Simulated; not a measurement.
# Bands of Cu₂O along high-symmetry lines by PBEsol, PBE and r²SCAN

Cuprite (Cu₂O) (space group Pn3̄m, No. 224), with a = 4.260 Å. The same cell and path were run with PBEsol, PBE and r²SCAN. Each set has its zero at its own valence-band top.

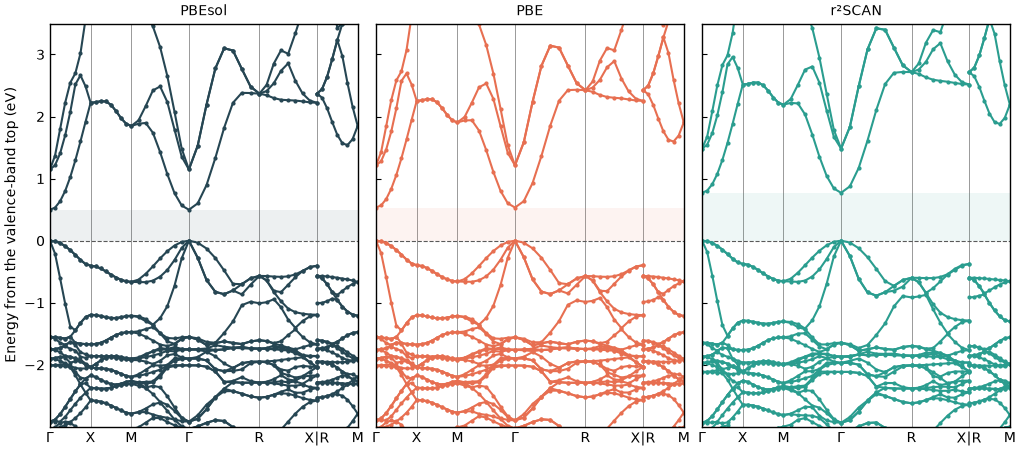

| functional | gap on the path (eV) | smallest vertical gap (eV) | valence top | conduction bottom |
| --- | --- | --- | --- | --- |
| PBEsol | 0.50 | 0.50 | Γ | Γ |
| PBE | 0.53 | 0.53 | Γ | Γ |
| r²SCAN | 0.77 | 0.77 | Γ | Γ |

r²SCAN gives the widest gap on this path, 0.77 eV, and PBEsol the narrowest, 0.50 eV: 0.27 eV apart. Both band edges stay at the same points.

Values given without a source come from calculations.

Measured cost of the runs behind these results (Cu2O, 6 atoms, k-mesh 8×8×8), all on 4 threads of Arm Neoverse V2, shared host:

| run | level | cutoff | dense mesh | wall time |
| --- | --- | --- | --- | --- |
| SCF | PBEsol | 420 eV | – | 2.3 s |
| SCF, dense-mesh levels and bands, from a saved state | PBEsol | 420 eV | 12×12×12 | 5.5 s |
| SCF | r2SCAN | 500 eV | – | 5 s |
| SCF, dense-mesh levels and bands, from a saved state | r2SCAN | 500 eV | 10×10×10 | 7.6 s |
| SCF | PBE | 420 eV | – | 2.2 s |
| SCF, dense-mesh levels and bands, from a saved state | PBE | 420 eV | 12×12×12 | 5.2 s |
